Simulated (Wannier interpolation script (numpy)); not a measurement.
# How LaMg turns charge current into spin current

LaMg, cubic, space group Pm3̄m (No. 221); a = 3.965 Å. Bands with spin–orbit coupling from PBEsol in the unnamed code were turned into Wannier functions on 4 × 4 × 4 k-points and interpolated to 80 × 80 × 80 for the sum, with Fermi occupations at 300 K. In σ^z_xy the upper letter is the direction of the spin, the lower ones those of current and field. The unit, (ħ/e) S/cm, gives half the numbers of ħ/2e. In this cubic crystal one number holds for every such set of perpendicular axes, up to the sign.

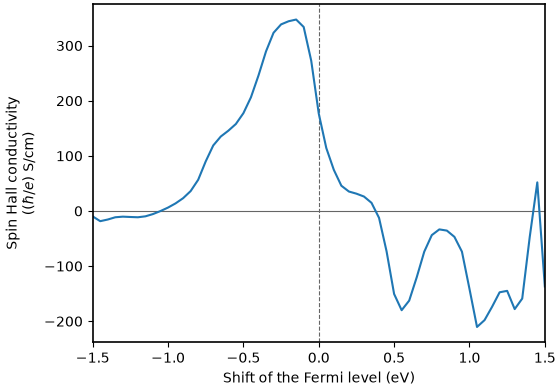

At the Fermi level the spin Hall conductivity is 177 (ħ/e) S/cm. A shift by up to 0.1 eV either way takes it anywhere between 75 and 334 (ħ/e) S/cm. The curve lies farthest from zero at −0.15 eV, with 347 (ħ/e) S/cm. Other potentials or Wannier functions can move such values by a tenth or more. Small kinks in the curve can come from the finite mesh. The shift moves the filling alone; the bands stay those of the pure crystal. This is the intrinsic part alone; skew scattering and side jump are left out. Whether LaMg has this structure at room temperature isn't tested here.

Unless a measurement is named, the values are calculated.

Measured cost: 46 s on 4 threads of Intel Xeon Platinum 8559C (Emerald Rapids), shared host (Wannier interpolation script, sums over meshes up to 80×80×80, PBEsol, spin-orbit, LaMg, 2 atoms, k-mesh 4×4×4, cutoff 420 eV). The earlier runs whose files it reads are not counted.
